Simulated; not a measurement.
# ZnO (zincite, P6_3mc): top mode with the field, highest of q along x, y and z against volume, fitted and tested on a withheld row

System: ZnO (zincite, P6_3mc), 2 O and 2 Zn in the cell. From the study “ZnO (zincite, P6_3mc): zone-centre modes under pressure”.

Method: DFT PBE, scalar-relativistic, plane waves, PAW; PAW set soft_1. Settings shared by all rows: cutoff 420 eV. With the field response the log warns that the k mesh is coarse for the force constants too, so the frequencies are to be taken as unconverged. These are harmonic frequencies at zero temperature: anharmonic shifts, linewidths and thermal expansion are left out. Only the zone centre was solved, so an instability at another wavevector cannot show here.

Each row is one cell with its response, relaxed at fixed volume as far as symmetry leaves anything free; energies are extrapolated to zero smearing, and E0 is that at rest; the axis is the Cartesian z axis of the cell; shape and atoms are relaxed in each cell where symmetry leaves them free.

The table, with one value held back:

| volume (Å³/atom) | top mode with the field, highest of q along x, y and z (cm⁻¹) |
| --- | --- |
| 11.098 | 592.9 |
| 11.345 | 576.8 |
| 11.591 | 561.4 |
| 11.838 | 546.4 |
| 12.085 | 532.0 |
| 12.208 | ? |
| 12.331 | 518.1 |
| 12.578 | 504.6 |
| 12.824 | 491.7 |
| 13.071 | 479.0 |

Q: What top mode with the field, highest of q along x, y and z should the row at volume = 12.208 Å³/atom hold? Fit a suitable law to the other rows.

**Law.** A mode with a constant Grüneisen parameter γ obeys ln ω = const − γ ln V, a straight line in u = ln(V/12.208). In symbols, ln ω = c0 + c1 u, with top mode with the field, highest of q along x, y and z in cm⁻¹.

**Fit.** Least squares on 9 rows: the means are -0.0115547 for u and 6.27739 for ln ω; the sums about the means are Sxx = 0.025081 and Sxy = -0.0326781. So c1 = Sxy/Sxx = -1.3029 and c0 = 6.27739 − c1 × (-0.0115547) = 6.2623.

| volume (Å³/atom) | u | ln ω | computed | fit | computed − fit |
| --- | --- | --- | --- | --- | --- |
| 11.098 | -0.095327 | 6.3850 | 592.9 | 593.78 | -0.88 |
| 11.345 | -0.073314 | 6.3575 | 576.8 | 576.99 | -0.19 |
| 11.591 | -0.051863 | 6.3304 | 561.4 | 561.08 | 0.32 |
| 11.838 | -0.030777 | 6.3034 | 546.4 | 545.88 | 0.52 |
| 12.085 | -0.010126 | 6.2766 | 532.0 | 531.39 | 0.61 |
| 12.331 | 0.010025 | 6.2502 | 518.1 | 517.62 | 0.48 |
| 12.578 | 0.029858 | 6.2238 | 504.6 | 504.41 | 0.19 |
| 12.824 | 0.049227 | 6.1979 | 491.7 | 491.84 | -0.14 |
| 13.071 | 0.068305 | 6.1717 | 479.0 | 479.77 | -0.77 |

The slope gives γ = −c1 = 1.3: the frequency falls as the cell expands.

**Prediction.** At volume = 12.208 Å³/atom, u = 0, the fit gives ln ω = 6.2623, so the law predicts 524.42 cm⁻¹. The computed value is 525.0 cm⁻¹, 0.58 above the prediction (0.1 % of it). The row lies between fitted rows, so this is an interpolation.

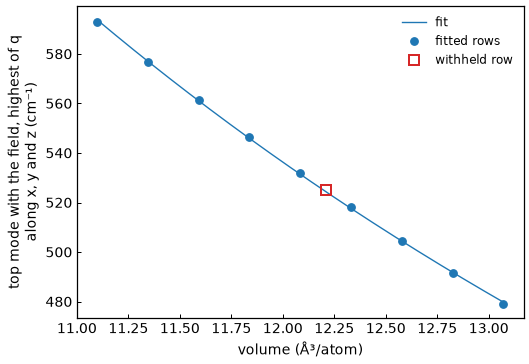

The rows, the fitted law and the withheld row.

Wall times in the study that this comes from, which may hold more runs than are used here (PBE, ZnO, 4 atoms, cutoff 420 eV), all on 4 threads of Arm Neoverse V2, shared host:

| run | k-mesh | runs | wall time |
| --- | --- | --- | --- |
| cell relaxation | 9×9×6 | 1 | 11 s |
| cell relaxation | 15×15×10 | 10 | 14 to 17 s each |
| DFPT phonons and Raman tensors | 15×15×10 | 1 | 13 min |
| DFPT phonons | 15×15×10 | 9 | 3.1 to 3.6 min each |

[Hosts, paths, dates, database ids (printed as entryN), source tags and the programs' standing remarks are cut or masked in the printed files.]
